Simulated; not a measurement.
# How the atoms sit in Rb

Rb in the cubic space group Fm3̄m; a = 7.031 Å. Cell and atoms were relaxed with PBEsol.

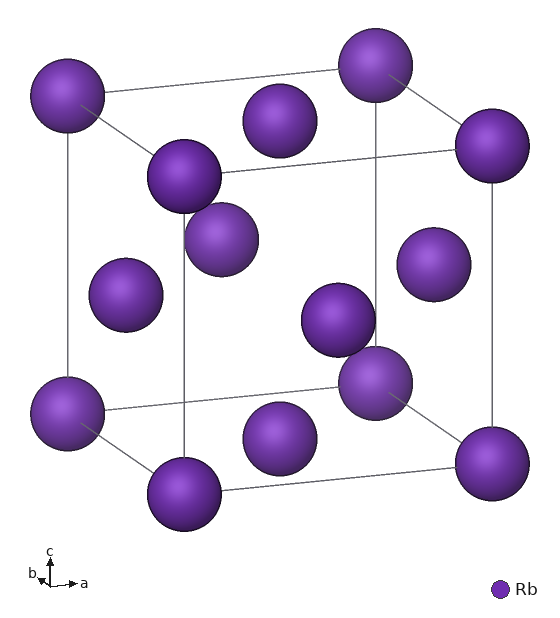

The picture shows more atoms than one cell owns: a corner is shared by eight cells, an edge by four and a face by two. That gives:

| element | place | drawn | share of each | atoms |
| --- | --- | --- | --- | --- |
| Rb | at a corner | 8 | 1/8 | 1 |
| Rb | on a face | 6 | 1/2 | 3 |

So the cell holds 4 Rb.

Its volume is 347.60 Å³ and the atoms in it weigh 341.87 u, so the density is 341.87 × 1.6605 / 347.60 = 1.63 g/cm³.

Rb normally takes another structure (Im3̄m).

The underlying crystal structure is not the ambient form of Rb, or its cell was measured under non-ambient conditions.

The run (cell relaxation, PBEsol, Rb, 1 atom, k-mesh 10×10×10, cutoff 625.9 eV) took 4.1 s on 4 threads of Arm Neoverse V2, shared host.
